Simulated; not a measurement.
# The antisite Al_H in AlH3 (Fd-3m) at charge −2, part 2 of 2

One charge state (−2) of a antisite in AlH3 (Fd-3m), run in a cell of 64 host atoms with 1 H taken out and 1 Al put in.

Plane-wave PAW DFT, PBEsol; relaxation and single points of a defect supercell at fixed charge in a uniform background.

So far: The starting structure; Geometry, PBEsol.

## Step 2: Geometry, PBEsol (continued)

Level of this step: plane-wave PAW DFT, PBEsol; relaxation of all atoms of a defect supercell at fixed charge in a uniform background.

Step by step:

```
step  energy less that of the first step (eV)  largest force component (eV/Å)
   1                                   0.0000                         14.2083
   2                                  -6.7060                          7.5748
   3                                  -8.7465                          4.6836
   4                                  -9.7918                          3.1459
   5                                 -10.4903                          1.9491
   6                                 -10.9768                          1.0746
   7                                 -11.3132                          1.0095
   8                                 -11.5853                          0.6383
   9                                 -11.7724                          0.4432
  10                                 -11.9002                          0.2234
  11                                 -11.9817                          0.1028
  12                                 -12.0266                          0.0938
  13                                 -12.0531                          0.1486
  14                                 -12.0785                          0.0897
  15                                 -12.1016                          0.0708
  16                                 -12.1122                          0.0548
  17                                 -12.1200                          0.0255
  18                                 -12.1248                          0.0328
  19                                 -12.1271                          0.0298
  20                                 -12.1284                          0.0169
  21                                 -12.1284                          0.0169
  22                                 -12.1290                          0.0099
```

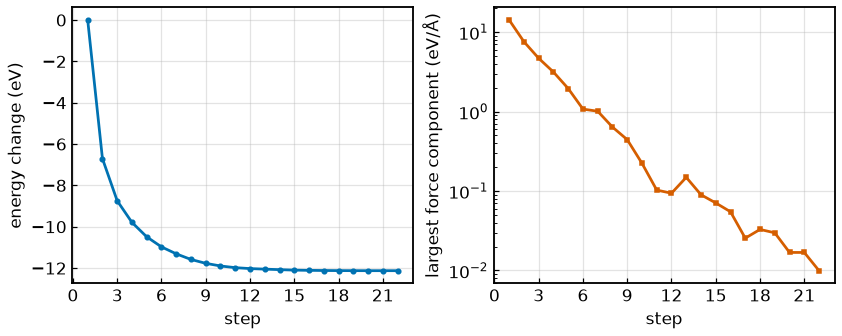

Energy and largest force along the relaxation.

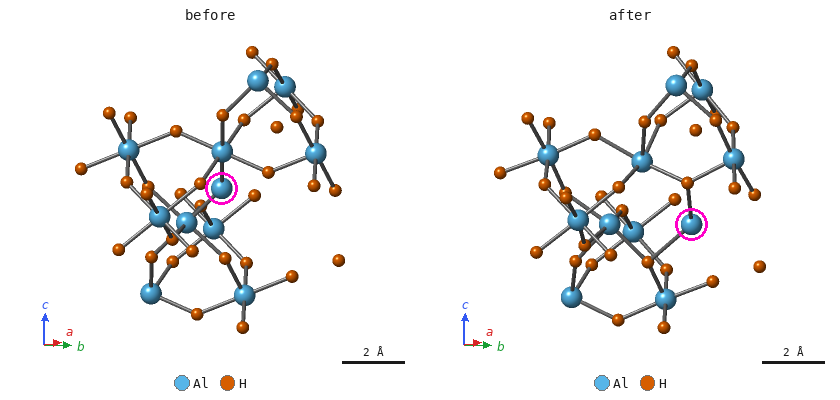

Before and after: the atoms that start within 5 Å of the centre. Al32, which moves most, is ringed if it is among them. Bonds to atoms that aren't drawn are left out.

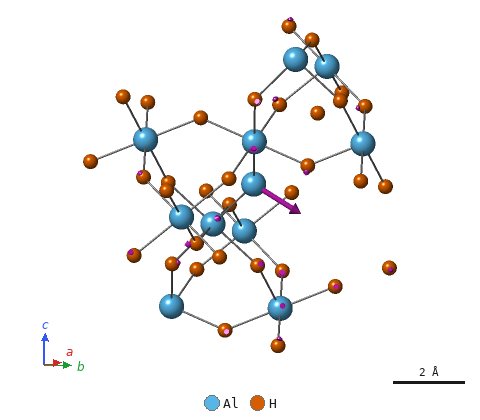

Displacements in the relaxation from the typed sites near the centre, scaled, the mean shift taken out; the longest in the cell stands for 1.92 Å. Bonds to atoms that aren't drawn are left out.

The atoms that moved most (Å, from the sites as typed, ahead of the random displacement, the mean shift of all atoms taken out):

```
atom      dx      dy      dz  length
Al32   0.873   1.411  -0.968   1.921
Al16  -0.207   0.106  -0.153   0.279
 H20  -0.067  -0.259  -0.043   0.271
 Al6   0.212  -0.016   0.101   0.235
 H50  -0.187   0.103  -0.047   0.218
 H48   0.052  -0.061  -0.190   0.206
 H64  -0.123  -0.069   0.148   0.204
 H58  -0.100   0.148   0.052   0.186
```

The largest force component ends at 0.0099 eV/Å, within the tolerance of 0.02 eV/Å. The energy fell by 12.13 eV, counted from the randomly displaced start.

Neighbours of Al32 at the end:

```
atom  distance (Å)
 H58         2.062
 H48         2.150
 H23         2.450
 H35         2.460
 H55         2.673
 Al6         2.739
Al16         2.754
Al10         3.190
 H42         3.220
Al12         3.221
```

## Step 3: Levels and charges at this geometry

Defect states can disperse in a cell of this size, so the energy is taken again at a 2×2×2 shifted mesh, on the relaxed structure. This run also reports how far each state near the gap is spread.

The sampling is now a 2×2×2 shifted mesh.

Contents of qm2.point/input.yaml:

```yaml
crystal:
  checkpoint: "../qm2.relax.run"
  host: checkpoint
total_charge: -2
basis:
  ecutwfc: 420
  xc_grid: 2
hamiltonian:
  xc: pbesol
kpoints:
  mp_grid: { grid: [2, 2, 2], shift: [0.5, 0.5, 0.5] }
scf:
  occupations: { method: fermi_dirac, width: 0.01 }
  max_iter: 80
output:
  forces: true
  eigenvalues: true
  charged_corrections:
    epsilon: 3.61
    static_epsilon: 7.73
    defect_position: [0.5, 0.696701, 0.5]
  eigenstates: { localisation: true }
  populations: true
  band_densities: [{ bands: [v1, v1] }, { bands: [c1, c1] }]
  write_density: true
  write_potential: true
  volumetric_format: npy
checkpoint:
  read: "../qm2.relax.run"
  write: "../qm2.point.run"
  compress: false
  write_wavefunctions: false
  write_every: 100000
```

Launch:

```console
$ dft run input.yaml --threads 4 --pin off --max-ram 7536MiB --backend cpu --events-out ev --progress --plain --runs-dir out
```

Numbers of over 12 decimals in the logs are rounded to 6 here.

What it wrote:

```text
[...]
crystal.checkpoint: the structure is that of <dir>, a `relax` run, at its step 22: its result, under pbesol at a charge of -2 e; 64 atoms read, 0 with a starting moment; crystal.structure_sha256 for this input is
[...]
Crystal: 64 atoms, lattice volume = 734.122 Å³
Basis set: ecut = 420 eV, 14363 PW (Γ), exchange–correlation on 128×128×128 points (8 copies of the dense FFT grid, shifted against one another)
Bands: 114, of which v1, the nominal top of the filled ones, is band 50 counted from 1 (49 counted from 0)
Symmetry: 1 space group operations
[...]
k-points: 4 of 8 (time reversal used)
[...]
Stability of the state it starts from, as read at its close in the unpolarized treatment: not read negative (Ritz values of 1 − χ₀K, real part plus size of imaginary part, from 1.1 to 1.2, by its mixing steps under no symmetry)
[...]
iter 1 solved again at ethr=1.84e-5 eV; its pass at ethr=3.10e-3 eV (dr2=1.84e-2 eV) is discarded
[...]
SCF iter   7: F=-9643.768813 eV  HF=-9643.768812 eV  |F-HF|=1.42e-7  |Δ(HF+E_count)|=   1.41e-6  Δρ=2.01e-6  dr2=7.39e-8  ethr=1.00e-10  ⟨swp⟩=12.0  Hψ=3033  notcnv=0
SCF 1 converged in 7 iterations: F = -9643.768813 eV  dr2 = 7.39e-8
[...]
SCF converged after 7 iterations
Free energy (F): -9643.768813 eV
[...]
Internal energy: -9643.768813 eV  (E = F + TS)
E sigma→0 (E₀):  -9643.768813 eV
Fermi energy:    3.129964 eV
[...]
--- Forces (eV/Å), atoms counted from 1 ---
  atom   1  Al    -0.00144020    -0.00795457    -0.00347894
  atom   2  Al    -0.02314992    -0.01515182     0.00911920
  [... 3 atoms left out ...]
  atom   6  Al     0.10872538    -0.02415886     0.03965432
  [... 9 atoms left out ...]
  atom  16  Al    -0.02433767     0.05838834    -0.06526719
  [... 7 atoms left out ...]
  atom  24  H      0.01387825     0.02526747    -0.01465081
  [... 7 atoms left out ...]
  atom  32  Al     0.05318656    -0.09920889     0.07909449
  [... 1 atom left out ...]
  atom  34  H     -0.02982547     0.02120978    -0.02471034
  [... 5 atoms left out ...]
  atom  40  H      0.00866341    -0.04219839    -0.01083540
  [... 1 atom left out ...]
  atom  42  H     -0.01072251     0.00923085     0.01101281
  [... 5 atoms left out ...]
  atom  48  H     -0.07980312    -0.05939360     0.01410301
  [... 9 atoms left out ...]
  atom  58  H     -0.01868683    -0.02061544     0.03011051
  [... 5 atoms left out ...]
  atom  64  H      0.03897659    -0.03867720    -0.03325565
  max |Σ_I F_I| component: 7.25e-5 eV/Å
--- Charged-cell corrections in eV (Makov–Payne, q = -2.000 e, ε = 3.610 of the electrons, 7.730 with the ions) ---
[...]
E_corr1          = +2.509132  (monopole, q²α_M/2εL)
  F Makov-Payne    = n/a  (the rows are of the electrons' constant alone; dft place-levels tells what screens the charge)
[...]
--- Band table (eV) ---
[...]
[... further k-points left out ...]
--- Löwdin populations: 64 sites ---
  site symbol       q [e]
     0     Al      2.3710
     1     Al      2.3923
  [... 3 atoms left out ...]
     5     Al      2.6043
  [... 9 atoms left out ...]
    15     Al      2.6285
  [... 7 atoms left out ...]
    23      H      1.1948
  [... 7 atoms left out ...]
    31     Al      3.3735
  [... 1 atom left out ...]
    33      H      1.1939
  [... 5 atoms left out ...]
    39      H      1.1945
  [... 1 atom left out ...]
    41      H      1.2004
  [... 5 atoms left out ...]
    47      H      1.1514
  [... 9 atoms left out ...]
    57      H      1.1816
  [... 5 atoms left out ...]
    63      H      1.1986
  spilling = 0.014701 (of n_electrons = 100.000000)
--- Band densities, each state counted as filled ---
  window                                       electrons  max residual (eV)  cut levels
  bands: [v1, v1]                               2.000000             2.2e-9           0
  bands: [c1, c1]                               2.000000             1.1e-4           0
```

Wall time 21 s (4 threads of Arm Neoverse V1, shared host); peak memory 1.7 GiB; 78 s of CPU time.

In the SCF lines HF is the Harris–Foulkes energy and dr2 the Hartree energy of the density residual, in eV; the loop may stop once dr2 is under the threshold and the program's other checks hold. Hψ counts applications of the Hamiltonian.

Under PBEsol at a 2×2×2 shifted mesh the largest force component on this structure is 0.12 eV/Å, so it isn't at rest in these settings.

States next to the filling edge at the first k-point, on the run's own zero (eigenstates.tsv). The participation number counts the atoms that a state is spread over, of 64; bands count from 0.

```
spin  band  energy (eV)  occupation  participation  largest share on  share
both    44       -0.781        2.00           36.1               H56   0.06
both    45       -0.594        2.00           42.6               H30   0.05
both    46       -0.415        2.00           37.0               H40   0.05
both    47        0.302        2.00           16.3              Al32   0.17
both    48        1.504        2.00            8.4              Al32   0.30
both    49        2.882        2.00           14.1              Al32   0.23
both    50        3.313        0.00           55.4              Al32   0.04
both    51        3.452        0.00           54.4              Al32   0.04
both    52        3.577        0.00           53.0              Al14   0.04
both    53        3.688        0.00           46.6               Al7   0.05
both    54        3.759        0.00           52.6               Al2   0.04
```

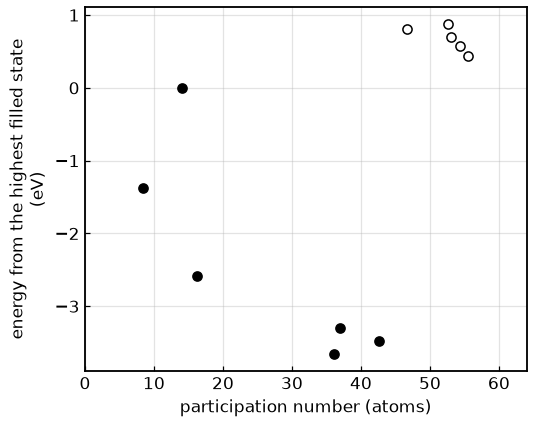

States next to the filling edge at the first k-point: energy against spread. Filled marks are occupied, open marks empty.

Under PBEsol at the first k-point of a 2×2×2 shifted mesh, the highest filled state is spread over 14 of 64 atoms, and the lowest empty one, 0.43 eV above it, is spread over 55 of 64 atoms.

Valence electrons by atom (Löwdin), nearest atoms first, with the excess over far atoms of the same element, which can also hold differences between inequivalent host sites (the log counts sites from 0):

```
atom  distance from the centre (Å)  electrons  excess
Al16                          1.44      2.629   0.253
 Al6                          1.53      2.604   0.229
Al32                          1.92      3.374   0.998
 H42                          2.27      1.200  -0.008
 H48                          2.36      1.151  -0.057
 H58                          2.36      1.182  -0.027
 H64                          2.47      1.199  -0.010
 H40                          2.54      1.195  -0.014
```

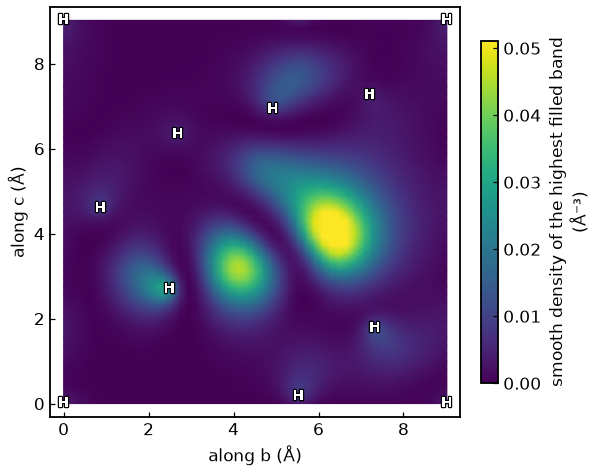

Smooth density of the highest filled band in the bc plane at fractional x = 0.500, through the centre, with atoms of H within 0.45 Å of it.

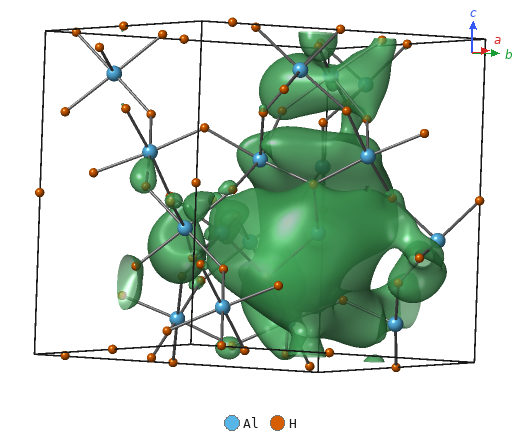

Surface of smooth density of the highest filled band = 0.0044 Å⁻³, which holds about 70 % of the integral of its size. Bonds to atoms that aren't drawn are left out.

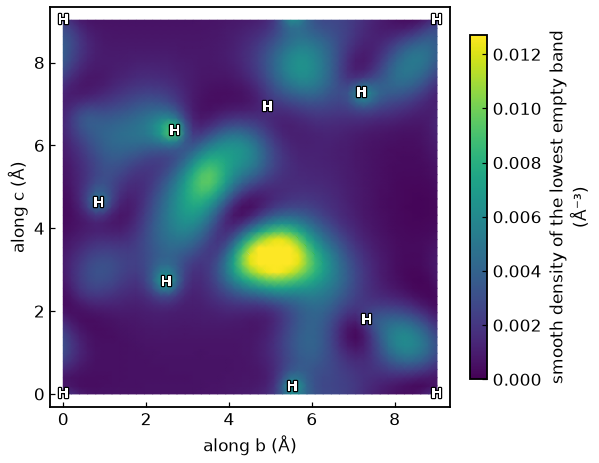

Smooth density of the lowest empty band in the bc plane at fractional x = 0.500, through the centre, with atoms of H within 0.45 Å of it.

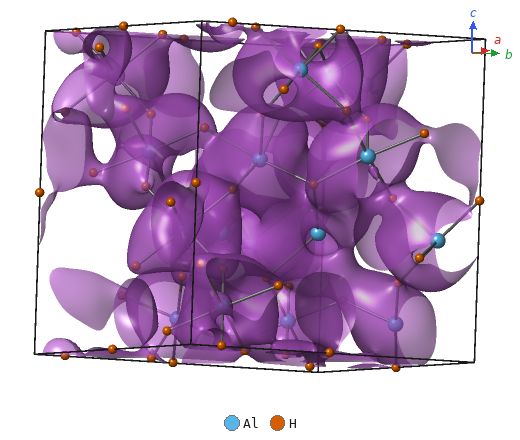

Surface of smooth density of the lowest empty band = 0.003 Å⁻³, which holds about 70 % of the integral of its size. Bonds to atoms that aren't drawn are left out.

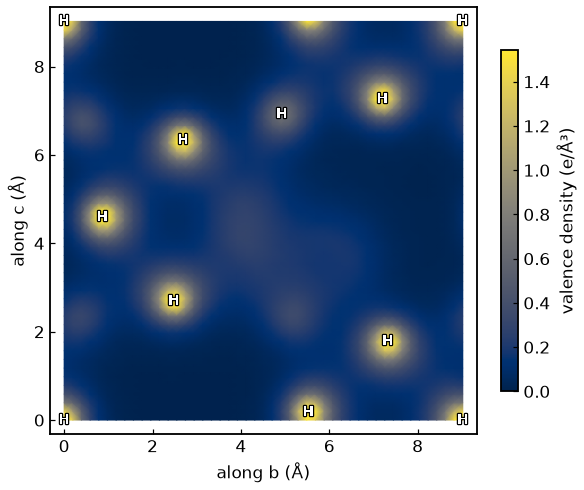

Valence density in the bc plane at fractional x = 0.500, through the centre, with atoms of H within 0.45 Å of it. It is the smooth field of the valence electrons, not physical close to the nuclei.

## Step 4: Outcome

| Quantity | Value |
| --- | --- |
| charge | −2 |
| total moment | none, the run has no spin polarisation |
| energy gained in the first finished relaxation of this state as set up | 12.13 eV, from the randomly displaced start |
| largest displacement from the ideal sites | 1.92 Å |
| neighbours of Al32 | H 2.06, H 2.15, H 2.45, H 2.46, H 2.67, Al 2.74, Al 2.75 Å |
| move of Al32 off its site | 1.92 Å |
| highest filled state at the first k-point | spread over 14 of 64 atoms |
| lowest empty state at the first k-point | 0.43 eV above it, spread over 55 of 64 atoms |

What this shows: At charge −2 the cell relaxes by 12.13 eV from its start (a figure that depends in part on that start) in its first finished relaxation; after the last one (PBEsol) atoms stand up to 1.92 Å from the ideal sites; at the first k-point the highest filled state is spread over 14 of 64 atoms and the lowest empty one lies 0.43 eV above it. The energy fell by 12.129 eV from the randomly displaced start; against the sites as typed, Al32 ends farthest off, by 1.92 Å, once the mean shift is taken out. Al32 ends 1.92 Å from where it was put, so the defect's name tells the start alone. Keep in mind: PBEsol makes the gap too small and tends to spread out bound carriers; force components of up to 0.12 eV/Å remain in a run at the final settings.

[Logs are printed without paths, hosts, clocks, repeated set-up lines and the standing remarks that a program may print on its own settings, such as how far it seeks lower states.]

[Hosts, paths, dates, database ids (printed as entryN), source tags and the programs' standing remarks are cut or masked in the printed files.]

[A defect's name tells the site on which it was built; relaxed atoms can leave that site.]

[For some hosts the program warned that the k-mesh of the response run may be too coarse for force constants and the static dielectric constant; such warnings are not shown here.]
